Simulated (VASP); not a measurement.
## Single-point calculation at one volume of an equation of state of TaN

TaN (Fm-3m, 2 atoms in the cell), computed with Kohn-Sham DFT of a periodic cell, PBE, VASP PAW PBE potentials, recommended, no spin polarisation (VASP 6.6.1).

The structure derives from a Materials Project entry. Its volume is 1.03 times that of the source entry. It belongs to a series of runs on one base structure; here: grid = ENCUT=460 k=13x13x13 ISMEAR=0 SIGMA=0.05 PREC=Accurate EDIFF=1e-07 LREAL=False ADDGRID=False LASPH=True; volume scaled by 1.03.

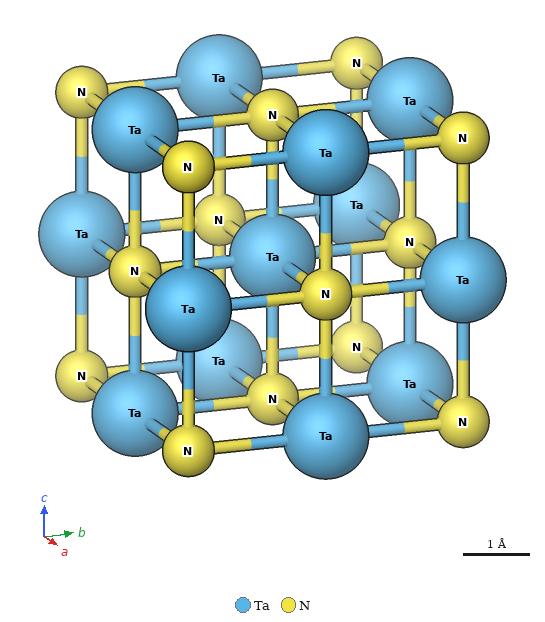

Figure 1. The structure (ball-and-stick view of the cell 4 times as large as that of the calculation, set on its symmetry axes, seen slightly off an axis). Near neighbours in the crystal (not all of them lie inside the picture): Ta has 6 N at 2.23 Å; N has 6 Ta at 2.23 Å.

### INCAR
```
  PREC = Accurate
  ENCUT = 460
  EDIFF = 1E-7
  ISMEAR = 0
  SIGMA = 0.05
  LREAL = F
  LASPH = T
  NELM = 100
  ALGO = Normal
  ISIF = 2
  LWAVE = F
  LCHARG = F
  GGA = PE
  ADDGRID = F
```

### KPOINTS
```
Automatic mesh
0
Gamma
  13 13 13
```

### POSCAR
```
TaN
1.0
    0.0000000000      2.2332187111      2.2332187111
    2.2332187111      0.0000000000      2.2332187111
    2.2332187111      2.2332187111      0.0000000000
Ta N
1 1
Direct
    0.5000000000      0.5000000000      0.5000000000
    0.0000000000      0.0000000000      0.0000000000
```

Run as:
```bash
cat potpaw_PBE.64/Ta_pv/POTCAR potpaw_PBE.64/N/POTCAR > POTCAR
mpirun -np 1 vasp_std > vasp.out
```

### OSZICAR
```
N       E                     dE             d eps       ncg     rms          rms(c)
DAV:   1     0.812845371349E+02    0.81285E+02   -0.86475E+03  2016   0.128E+03
DAV:   2    -0.212897856961E+02   -0.10257E+03   -0.96971E+02  2348   0.315E+02
DAV:   3    -0.247904417243E+02   -0.35007E+01   -0.34027E+01  2520   0.525E+01
DAV:   4    -0.248399278063E+02   -0.49486E-01   -0.49245E-01  2360   0.552E+00
DAV:   5    -0.248405546774E+02   -0.62687E-03   -0.62679E-03  2552   0.511E-01    0.220E+01
DAV:   6    -0.219552307714E+02    0.28853E+01   -0.12817E+01  2360   0.321E+01    0.926E+00
DAV:   7    -0.218501752159E+02    0.10506E+00   -0.50184E-01  2204   0.649E+00    0.620E+00
DAV:   8    -0.218209732763E+02    0.29202E-01   -0.15282E-01  2412   0.378E+00    0.102E+00
DAV:   9    -0.218161028403E+02    0.48704E-02   -0.21808E-02  2316   0.118E+00    0.267E-01
DAV:  10    -0.218160432367E+02    0.59604E-04   -0.16655E-03  2352   0.427E-01    0.979E-02
DAV:  11    -0.218159575848E+02    0.85652E-04   -0.24006E-04  2372   0.131E-01    0.190E-02
DAV:  12    -0.218159744864E+02   -0.16902E-04   -0.11134E-05  2184   0.308E-02    0.617E-03
DAV:  13    -0.218159810172E+02   -0.65308E-05   -0.61174E-05  2040   0.508E-03    0.177E-03
DAV:  14    -0.218159807983E+02    0.21894E-06   -0.24783E-07  1128   0.258E-03    0.657E-04
DAV:  15    -0.218159808031E+02   -0.48121E-08   -0.17327E-08  1080   0.168E-03
   1 F= -.21815981E+02 E0= -.21815581E+02  d E =-.798954E-03
```

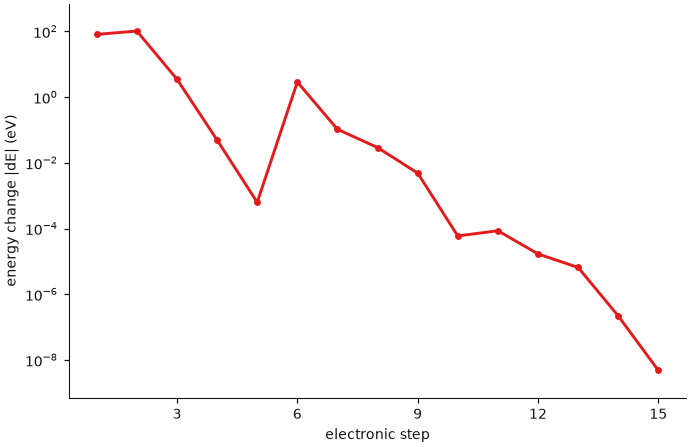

Figure 2. Convergence of the self-consistent field: energy change |dE| against the electronic step. It takes 15 electronic steps. The density is held fixed in the first few steps, and dE rises again when its update begins.

### Parts of OUTCAR
```
PREC = Accurate
   ENCUT = 460
   EDIFF = 1E-7
   ISMEAR = 0
   LREAL = F
   LASPH = T
   NELM = 100
   ISIF = 2
   GGA = PE

 Found     84 irreducible k-points:

 Following reciprocal coordinates:
            Coordinates               Weight
  0.000000  0.000000  0.000000      1.000000
  0.076923  0.000000  0.000000      8.000000
  0.153846  0.000000  0.000000      8.000000
  0.230769  0.000000  0.000000      8.000000
  0.307692  0.000000  0.000000      8.000000
  0.384615  0.000000  0.000000      8.000000
   k-points           NKPTS =     84   k-points in BZ     NKDIM =     84   number of bands    NBANDS=     12
   number of dos      NEDOS =    301   number of ions     NIONS =      2
   total plane-waves  NPLWV =  13824
   dimension x,y,z NGX =    24 NGY =   24 NGZ =   24
   dimension x,y,z NGXF=    48 NGYF=   48 NGZF=   48
   ions per type =               1   1
   NGX,Y,Z   is equivalent  to a cutoff of  12.63, 12.63, 12.63 a.u.
   NGXF,Y,Z  is equivalent  to a cutoff of  25.27, 25.27, 25.27 a.u.
 SYSTEM =  unknown system
   PREC   = accura    normal or accurate (medium, high low for compatibility)
   ISTART =      0    job   : 0-new  1-cont  2-samecut
   ICHARG =      2    charge: 1-file 2-atom 10-const
   ISPIN  =      1    spin polarized calculation?
   LNONCOLLINEAR =      F non collinear calculations
   LSORBIT =      F    spin-orbit coupling
   LASPH  =      T    aspherical Exc in radial PAW
   ENCUT  =  460.0 eV  33.81 Ry    5.81 a.u.   5.52  5.52  5.52*2*pi/ulx,y,z
   NELM   =    100;   NELMIN=  2; NELMDL= -5     # of ELM steps
   EDIFF  = 0.1E-06   stopping-criterion for ELM
   LREAL  =      F    real-space projection
   EDIFFG = 0.1E-05   stopping-criterion for IOM
   NSW    =      0    number of steps for IOM
   IBRION =     -1    ionic relax: 0-MD 1-quasi-New 2-CG
   NFREE  =      0    steps in history (QN), initial steepest desc. (CG)
   ISIF   =      2    stress and relaxation
   ISYM   =      2    0-nonsym 1-usesym 2-fastsym
   POTIM  = 0.5000    time-step for ionic-motion
   TEBEG  =    0.0;   TEEND  =   0.0 temperature during run
   PSTRESS=    0.0 pullay stress
   NELECT =      16.0000    total number of electrons
   NUPDOWN=      -1.0000    fix difference up-down
   EMIN   =  10.00;   EMAX   =-10.00  energy-range for DOS
   EFERMI =   0.00;   METHOD = LEGACY
   ISMEAR =     0;   SIGMA  =   0.05  broadening in eV -4-tet -1-fermi 0-gaus
   EFERMI_NEDOS =   21; number of points for ismear=-14 and -15
   IALGO  =     38    algorithm
   IMIX   =      4    mixing-type and parameters
     AMIX     =   0.40;   BMIX     =  1.00
     AMIX_MAG =   1.60;   BMIX_MAG =  1.00
  volume/ion in A,a.u.               =      11.14        75.16
  Fermi-wavevector in a.u.,A,eV,Ry     =   1.466134  2.770591 29.246375  2.149548
  Thomas-Fermi vector in A             =   2.581908
   LORBIT       =      0    0 simple, 1 ext, 2 COOP (PROOUT), +10 PAW based schemes
   GGA     = PE    functional components
   LHFCALC =     F    Hartree Fock is set to
   AEXX    =    0.0000 exact exchange contribution
   IVDW    =     0    specifies the selected vdW correction
   LEPSILON=     F    determine dielectric tensor
   LRPA    =     F    only Hartree local field effects (RPA)
 non-spin polarized calculation
 Gauss-broadening in eV      SIGMA  =   0.05
  energy-cutoff  :      460.00
  volume of cell :       22.28
 maximum number of plane-waves:       531
 NGX is ok and might be reduce to    24
   NGX = 11   NGY = 11   NGZ = 11

 number of electron      16.0000001 magnetization

 Free energy of the ion-electron system (eV)
  ---------------------------------------------------
  ext. energy  EPLUGINS =         0.00000000
  ---------------------------------------------------
  free energy    TOTEN  =       -21.81598080 eV

  energy without entropy =      -21.81518185  energy(sigma->0) =      -21.81558133

 E-fermi :   9.0966     XC(G=0): -13.1820     alpha+bet :-14.6539

 val. band max:        9.0861627845   @ k =  -0.3077   0.3077   0.0000
 cond. band min:       9.1043795370   @ k =  -0.2308   0.2308   0.0000
 fundamental gap:      0.0182167524
 Fermi energy:         9.0966255347

 k-point     1 :       0.0000    0.0000    0.0000
  band No.  band energies     occupation
      1     -26.8422      2.00000
      2     -26.8422      2.00000
      3     -26.8422      2.00000
      4      -9.4555      2.00000
      5       5.3321      2.00000
      6       5.3321      2.00000
      7       5.3321      2.00000
      8       7.0435      2.00000
      9       7.0435      2.00000
     10       7.0435      2.00000
     11       9.0774      1.41343
     12       9.0774      1.41340

 k-point     2 :       0.0769    0.0000    0.0000
  band No.  band energies     occupation
      1     -26.8858      2.00000
      2     -26.8463      2.00000
      3     -26.8463      2.00000
      4      -9.3250      2.00000
      5       4.6274      2.00000
      6       4.8767      2.00000
      7       4.8767      2.00000
      8       7.2571      2.00000
      9       7.2571      2.00000
     10       7.3221      2.00000
     11       9.6161      0.00000
     12       9.6161      0.00000

 k-point     3 :       0.1538    0.0000    0.0000
  band No.  band energies     occupation
      1     -27.0046      2.00000
      2     -26.8577      2.00000
      3     -26.8577      2.00000
      4      -8.9542      2.00000
      5       3.3117      2.00000
      6       4.0192      2.00000
      7       4.0192      2.00000
      8       7.6928      2.00000
      9       7.7482      2.00000
     10       7.7482      2.00000
     11      10.8471      0.00000
     12      10.8471      0.00000

 k-point     4 :       0.2308    0.0000    0.0000
  band No.  band energies     occupation
      1     -27.1674      2.00000
      2     -26.8737      2.00000
      3     -26.8737      2.00000
      4      -8.4017      2.00000
      5       1.9356      2.00000
      6       3.1873      2.00000
      7       3.1873      2.00000
      8       8.1372      2.00000
      9       8.4523      2.00000
     10       8.4523      2.00000
     11      12.3203      0.00000
     12      12.3203      0.00000

 k-point     5 :       0.3077    0.0000    0.0000
  band No.  band energies     occupation
      1     -27.3350      2.00000
      2     -26.8906      2.00000
      3     -26.8906      2.00000
      4      -7.7580      2.00000
      5       0.6844      2.00000
      6       2.5141      2.00000
      7       2.5141      2.00000
      8       8.7926      2.00000
      9       9.3038      0.00000
     10       9.3038      0.00000
     11      13.5887      0.00000
     12      13.8011      0.00000

 k-point     6 :       0.3846    0.0000    0.0000
  band No.  band energies     occupation
      1     -27.4699      2.00000
      2     -26.9046      2.00000
      3     -26.9046      2.00000
      4      -7.1507      2.00000
      5      -0.3114      2.00000
      6       2.0477      2.00000
      7       2.0477      2.00000
      8       9.6929      0.00000
      9      10.1453      0.00000
     10      10.1453      0.00000
     11      13.6007      0.00000
     12      15.0980      0.00000

 [... further k-points ...]

------------------------ aborting loop because EDIFF is reached ----------------------------------------

  FORCE on cell =-STRESS in cart. coord.  units (eV):
  Direction    XX          YY          ZZ          XY          YZ          ZX
  --------------------------------------------------------------------------------------
  -------------------------------------------------------------------------------------
  Total       -1.4111529     -1.4111529     -1.4111529     -0.0000000     -0.0000000      0.0000000
  in kB     -101.4987970   -101.4987970   -101.4987970     -0.0000000     -0.0000000      0.0000000
  external PRESSURE =    -101.4987970 kB  Pullay stress =       0.0000000 kB

 VOLUME and BASIS-vectors are now :
 -----------------------------------------------------------------------------
  energy-cutoff  :      460.00
  volume of cell :       22.28
      direct lattice vectors                 reciprocal lattice vectors
     0.000000000  2.233218711  2.233218711    -0.223892088  0.223892088  0.223892088
     2.233218711  0.000000000  2.233218711     0.223892088 -0.223892088  0.223892088
     2.233218711  2.233218711  0.000000000     0.223892088  0.223892088 -0.223892088

 POSITION                                       TOTAL-FORCE (eV/Angst)
 -----------------------------------------------------------------------------------
      2.23322      2.23322      2.23322         0.000000     -0.000000     -0.000000
      0.00000      0.00000      0.00000         0.000000      0.000000      0.000000
 -----------------------------------------------------------------------------------
    total drift:                                0.000000     -0.000000     -0.000000

  FREE ENERGIE OF THE ION-ELECTRON SYSTEM (eV)
  ---------------------------------------------------
  free  energy   TOTEN  =       -21.8159808031 eV

  energy  without entropy=      -21.8151818492  energy(sigma->0) =      -21.81558133
```

### CONTCAR
```
TaN
   1.00000000000000
     0.0000000000000000    2.2332187111000001    2.2332187111000001
     2.2332187111000001    0.0000000000000000    2.2332187111000001
     2.2332187111000001    2.2332187111000001    0.0000000000000000
  Ta              N
     1     1
Direct
     0.5000000000000000    0.5000000000000000    0.5000000000000000
     0.0000000000000000    0.0000000000000000    0.0000000000000000

  0.00000000E+00  0.00000000E+00  0.00000000E+00
  0.00000000E+00  0.00000000E+00  0.00000000E+00
```

### Key numbers

```json
{"quantity": "outcome", "value": "converged"}
{"quantity": "space group (tolerance 0.01 Å)", "value": "Fm-3m (225)"}
{"quantity": "electrons treated", "value": "16"}
{"quantity": "free energy", "value": "−21.8160 eV"}
{"quantity": "Fermi energy", "value": "9.097 eV"}
{"quantity": "gap on the k-point mesh", "value": "none (metallic)"}
{"quantity": "pressure", "value": "−10.15 GPa"}
{"quantity": "largest force (length of the vector)", "value": "under 0.001 eV/Å"}
{"quantity": "hardware", "value": "1 thread of Intel Xeon (Sapphire Rapids), 176 GiB of memory available, shared host"}
{"quantity": "wall time", "value": "11 s"}
{"quantity": "peak memory", "value": "0.15 GiB"}
```

### Notes

Settings chosen away from the usual ones: grid = ENCUT=460 k=13x13x13 ISMEAR=0 SIGMA=0.05 PREC=Accurate EDIFF=1e-07 LREAL=False ADDGRID=False LASPH=True; volume scaled by 1.03. The settings depart from the standard set-up of this series, which can bear on the numbers. Spin–orbit coupling is left out, which matters for Ta.
